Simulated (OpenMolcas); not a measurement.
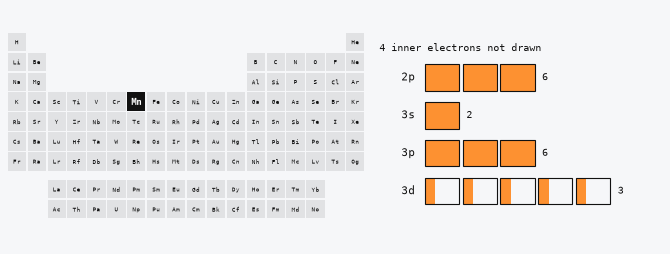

Figure 1. Left, the place of manganese in the periodic table; right, the outer shells of the leading configuration of the lowest level: a box for each of the 2l + 1 orbitals, shaded by the share of the shell that is filled, with the electron count at the right.

# Multiconfigurational calculation for Mn⁴⁺

System: Mn⁴⁺, among 5 point charges of −1.5 e at 1.91 Å, trigonal bipyramid (D3h), axial distortion 1.18, whose field is part of the energies.
Method: state-averaged SS-CASPT2, IPEA shift 0.25, imaginary shift 0.1 hartree, closed shells 3s 3p correlated, active space 3 electrons in the shell 3d, basis ANO-RCC-VDZP, DKH2 scalar Hamiltonian, spin-orbit coupling by RASSI with atomic mean-field integrals (OpenMolcas).

## Input file
```
&GATEWAY
Coord
1

Mn 0.0 0.0 0.0
Basis=ANO-RCC-VDZP
Group=NoSym
NoMove
AngMom=0.0 0.0 0.0
AMFI
XField
5 Angstrom 0
1.910000 0.000000 0.000000 -1.500000
-0.955000 1.654109 0.000000 -1.500000
-0.955000 -1.654109 0.000000 -1.500000
0.000000 0.000000 2.253800 -1.500000
0.000000 0.000000 -2.253800 -1.500000
&SEWARD
&RASSCF
FileOrb=start.orb
Symmetry=1
Spin=4
nActEl=3 0 0
Inactive=9
Ras2=5
CIRoot=10 10 1
SDav=10
CIMx=300
Iter=120 100
PrWF=0.3
OrbListing=Nothing
MaxOrb=0
>>> COPY $Project.JobIph JOB001
&RASSCF
FileOrb=start.orb
Symmetry=1
Spin=2
nActEl=3 0 0
Inactive=9
Ras2=5
CIRoot=40 40 1
SDav=40
CIMx=300
Iter=120 100
PrWF=0.3
OrbListing=Nothing
MaxOrb=0
>>> COPY $Project.JobIph JOB002
&RASSI
NrOfJobIphs=2 10 40
1 2 3 4 5 6 7 8 9 10
1 2 3 4 5 6 7 8 9 10 11 12 13 14 15 16 17 18 19 20 21 22 23 24 25 26 27
28 29 30 31 32 33 34 35 36 37 38 39 40
IphNames
JOB001
JOB002
EJob
SpinOrbit
DIPRint=1.0
SOCoupling=1000.0
Subsets=2
Property=9
'ANGMOM' 1 'ANGMOM' 2 'ANGMOM' 3 'MLTPL  1' 1 'MLTPL  1' 2 'MLTPL  1' 3
'AMFI' 1 'AMFI' 2 'AMFI' 3
SOProperty=3
'ANGMOM' 1 'ANGMOM' 2 'ANGMOM' 3
>>> COPY JOB001 $Project.JobIph
&CASPT2
Multistate=10 1 2 3 4 5 6 7 8 9 10
NoMult
Frozen=5
IPEA=0.25
Imaginary=0.1
MaxIter=60
WThr=0.0 0.3 0.05
PrWF=0.5
NoMix
>>> COPY JOB002 $Project.JobIph
&CASPT2
Multistate=40 1 2 3 4 5 6 7 8 9 10 11 12 13 14 15 16 17 18 19 20 21 22
23 24 25 26 27 28 29 30 31 32 33 34 35 36 37 38 39 40
NoMult
Frozen=5
IPEA=0.25
Imaginary=0.1
MaxIter=60
WThr=0.0 0.3 0.05
PrWF=0.5
NoMix
```

The file start.orb holds starting orbitals from an earlier step. A driver script formed the levels outside the program, from RASSI's spin-orbit matrix and the CASPT2 energies (for multi-state variants, the effective Hamiltonian), averaged over the components of each term or state. The log and the time are those of the CASPT2 step.

Launched with:
```bash
OMP_NUM_THREADS=1 MOLCAS_MEM=1689 MOLCAS_PROJECT=a pymolcas a.inp > a.log  # once for each step of the input, in one work folder
```

## The program's output (extracts)
```
--- CASPT2 ---
Orbital specifications:
      -----------------------

      Symmetry species                           1
                                                 a
      Frozen orbitals                            5
      Inactive orbitals                          4
      Active orbitals                            5
      Secondary orbitals                        20
      Deleted orbitals                           0
      Number of basis functions                 34
Type of calculation                        SS-CASPT2
      Fock operator                              state-specific
      IPEA shift                                 0.25
      Real shift                                 0.00
      Imaginary shift                            0.10
      The input orbitals will be transformed to quasi-canonical
Reference energy:       -1161.3625587529
      E2 (Non-variational):      -0.2270487942
      Shift correction:          -0.0000517095
      E2 (Variational):          -0.2271005037
      Total energy:           -1161.5896592566
      Residual norm:              0.0000001403
      Reference weight:           0.96809
      Contributions to the CASPT2 correlation energy
      Active & Virtual Only:         -0.0114127103
      One Inactive Excited:          -0.0992616993
      Two Inactive Excited:          -0.1163743846
Reference energy:       -1161.3625587484
      E2 (Non-variational):      -0.2272420859
      Shift correction:          -0.0000519916
      E2 (Variational):          -0.2272940774
      Total energy:           -1161.5898528258
      Residual norm:              0.0000001450
      Reference weight:           0.96802
      Contributions to the CASPT2 correlation energy
      Active & Virtual Only:         -0.0115355866
      One Inactive Excited:          -0.0993156035
      Two Inactive Excited:          -0.1163908958
::    CASPT2 Root  1     Total energy:  -1161.58965926
::    CASPT2 Root  2     Total energy:  -1161.58985283
::    CASPT2 Root  3     Total energy:  -1161.58857895
::    CASPT2 Root  4     Total energy:  -1161.58857394
::    CASPT2 Root  5     Total energy:  -1161.58735883
::    CASPT2 Root  6     Total energy:  -1161.58735882
::    CASPT2 Root  7     Total energy:  -1161.58372021
::    CASPT2 Root  8     Total energy:  -1161.51347993
::    CASPT2 Root  9     Total energy:  -1161.50830143
::    CASPT2 Root 10     Total energy:  -1161.50830148
--- CASPT2 ---
Orbital specifications:
      -----------------------

      Symmetry species                           1
                                                 a
      Frozen orbitals                            5
      Inactive orbitals                          4
      Active orbitals                            5
      Secondary orbitals                        20
      Deleted orbitals                           0
      Number of basis functions                 34
Type of calculation                        SS-CASPT2
      Fock operator                              state-specific
      IPEA shift                                 0.25
      Real shift                                 0.00
      Imaginary shift                            0.10
      The input orbitals will be transformed to quasi-canonical
Reference energy:       -1161.2676154798
      E2 (Non-variational):      -0.2387458835
      Shift correction:          -0.0000627214
      E2 (Variational):          -0.2388086048
      Total energy:           -1161.5064240846
      Residual norm:              0.0000001368
      Reference weight:           0.96491
      Contributions to the CASPT2 correlation energy
      Active & Virtual Only:         -0.0138465951
      One Inactive Excited:          -0.1052932323
      Two Inactive Excited:          -0.1196060560
Reference energy:       -1161.2669360384
      E2 (Non-variational):      -0.2385204493
      Shift correction:          -0.0000623822
      E2 (Variational):          -0.2385828315
      Total energy:           -1161.5055188699
      Residual norm:              0.0000001467
      Reference weight:           0.96497
      Contributions to the CASPT2 correlation energy
      Active & Virtual Only:         -0.0137530735
      One Inactive Excited:          -0.1052027564
      Two Inactive Excited:          -0.1195646195
::    CASPT2 Root  1     Total energy:  -1161.50642408
::    CASPT2 Root  2     Total energy:  -1161.50551887
::    CASPT2 Root  3     Total energy:  -1161.50551879
::    CASPT2 Root  4     Total energy:  -1161.50427705
::    CASPT2 Root  5     Total energy:  -1161.50421201
::    CASPT2 Root  6     Total energy:  -1161.50426070
::    CASPT2 Root  7     Total energy:  -1161.50424406
::    CASPT2 Root  8     Total energy:  -1161.50248899
::    CASPT2 Root  9     Total energy:  -1161.50247602
::    CASPT2 Root 10     Total energy:  -1161.47532019
::    CASPT2 Root 11     Total energy:  -1161.47608191
::    CASPT2 Root 12     Total energy:  -1161.47608282
::    CASPT2 Root 13     Total energy:  -1161.47220655
::    CASPT2 Root 14     Total energy:  -1161.47211452
::    CASPT2 Root 15     Total energy:  -1161.47517027
::    CASPT2 Root 16     Total energy:  -1161.47516972
::    CASPT2 Root 17     Total energy:  -1161.46857033
::    CASPT2 Root 18     Total energy:  -1161.46856722
::    CASPT2 Root 19     Total energy:  -1161.47560280
::    CASPT2 Root 20     Total energy:  -1161.46507532
::    CASPT2 Root 21     Total energy:  -1161.46507517
::    CASPT2 Root 22     Total energy:  -1161.46423084
::    CASPT2 Root 23     Total energy:  -1161.46445741
::    CASPT2 Root 24     Total energy:  -1161.47186259
::    CASPT2 Root 25     Total energy:  -1161.47183611
::    CASPT2 Root 26     Total energy:  -1161.47289397
::    CASPT2 Root 27     Total energy:  -1161.47289412
::    CASPT2 Root 28     Total energy:  -1161.47101206
::    CASPT2 Root 29     Total energy:  -1161.39642001
::    CASPT2 Root 30     Total energy:  -1161.39656284
```

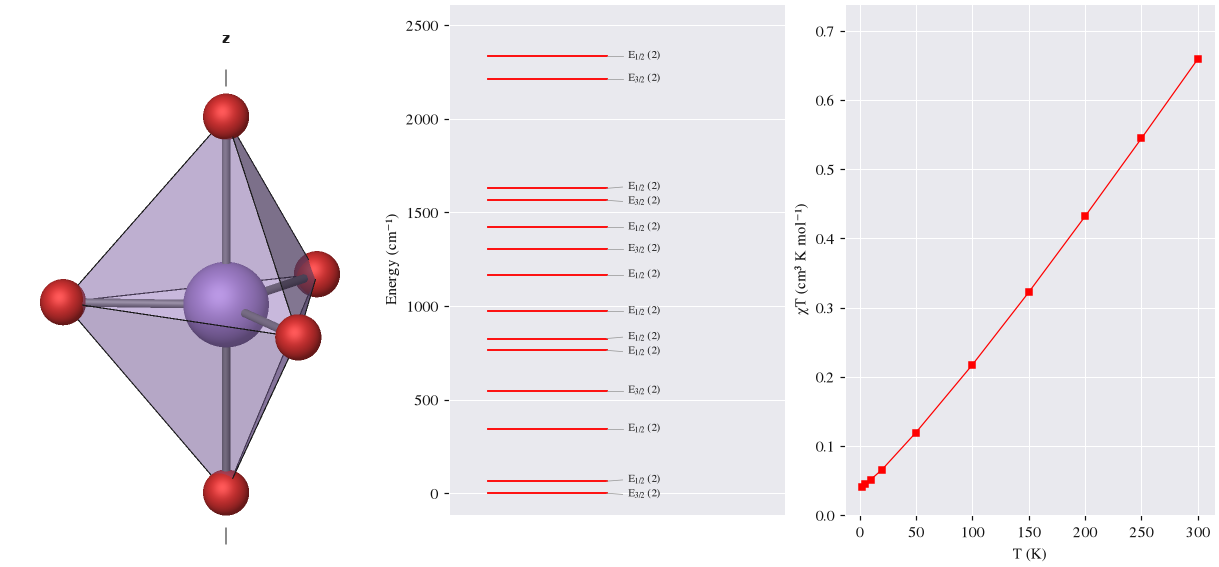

Figure 2. Mn⁴⁺ (3d³) among 5 point charges of −1.5 e at 1.91 Å, arranged as: trigonal bipyramid (D3h), axial distortion 1.18, with its levels and susceptibility. Labels give the representation in O, Td, D4 or D3 as the site allows (double group for half-integer spin) where it could be assigned and, in brackets, the degeneracy; spin-free states, where drawn, share the zero of the spin-orbit levels. Powder susceptibility by Van Vleck's formula. The ground level is E₃/₂, a Kramers doublet, 100 % from states of spin multiplicity 4. Its principal g values are 0.00, 0.00 and 1.10, easy-axis. The next level lies at 64 cm⁻¹ (E₁/₂). χT is 0.0404 cm³ K mol⁻¹ at 2 K and 0.659 at 300 K, an effective moment of 2.30 μB.

## Summary

| quantity | value |
| --- | --- |
| outcome | converged |
| energy of the lowest spin-free term | −1161.58976 hartree |
| energy of the lowest spin-orbit level | −1161.59289 hartree |
| CASPT2 correlation energy | −0.2272 hartree |
| largest spread among components of a term | 49.7 cm⁻¹ |
| lowest reference weight | 0.960 |
| hardware | 1 CPU thread, shared host |
| wall time | 4.2 s |

## Notes

To bear in mind: point charges lack covalency, field too small at true ligand charges.
